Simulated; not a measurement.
# How the lattice of CdF₂ takes up heat

CdF₂, cubic, space group Fm3̄m (No. 225), with a = 5.307 Å. The phonons behind the curve were computed with LDA by density-functional perturbation theory on 4 × 4 × 4 wavevectors.

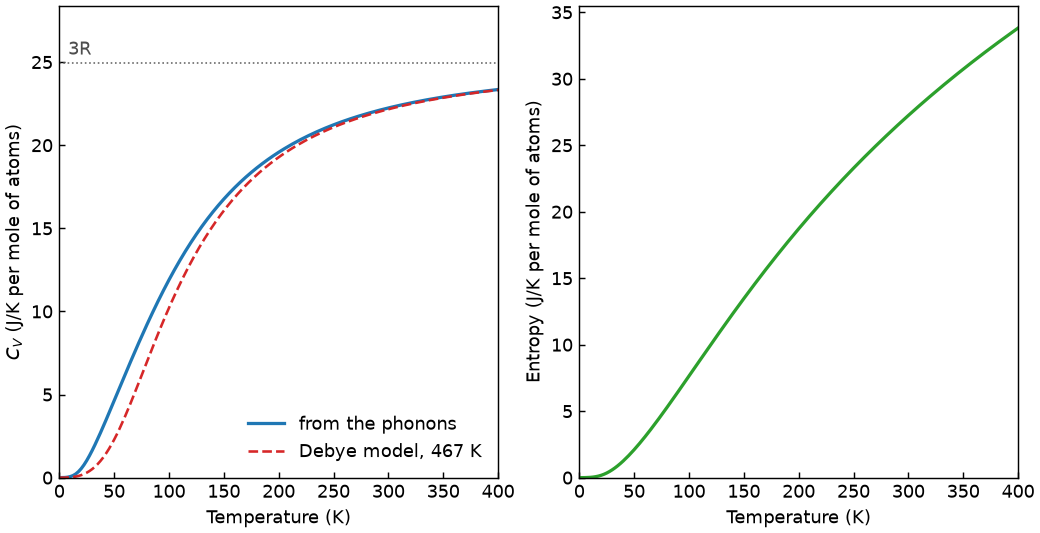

At 300 K the heat capacity is 22.2 J/K per mole of atoms, 89 % of the classical 3R = 24.9. Half of 3R is reached at 105 K and 90 % at 314 K. The highest phonon frequency is 410 cm⁻¹, which corresponds to 590 K: far below that temperature the stiffest modes are hardly excited. The dashed line is a Debye model with 467 K, taken from the second moment of the spectrum. It departs most near 62 K, where it is 2.5 J/K lower than the sum over the computed modes. The vibrational entropy at 300 K is 27.2 J/K per mole of atoms. All of this is harmonic, at constant volume.

Measured cost: 4.4 min on 4 threads of Intel Xeon Platinum 8559C (Emerald Rapids), shared host (DFPT phonons, LDA, CdF2, 3 atoms, k-mesh 8×8×8, cutoff 420 eV, q-mesh 4×4×4).
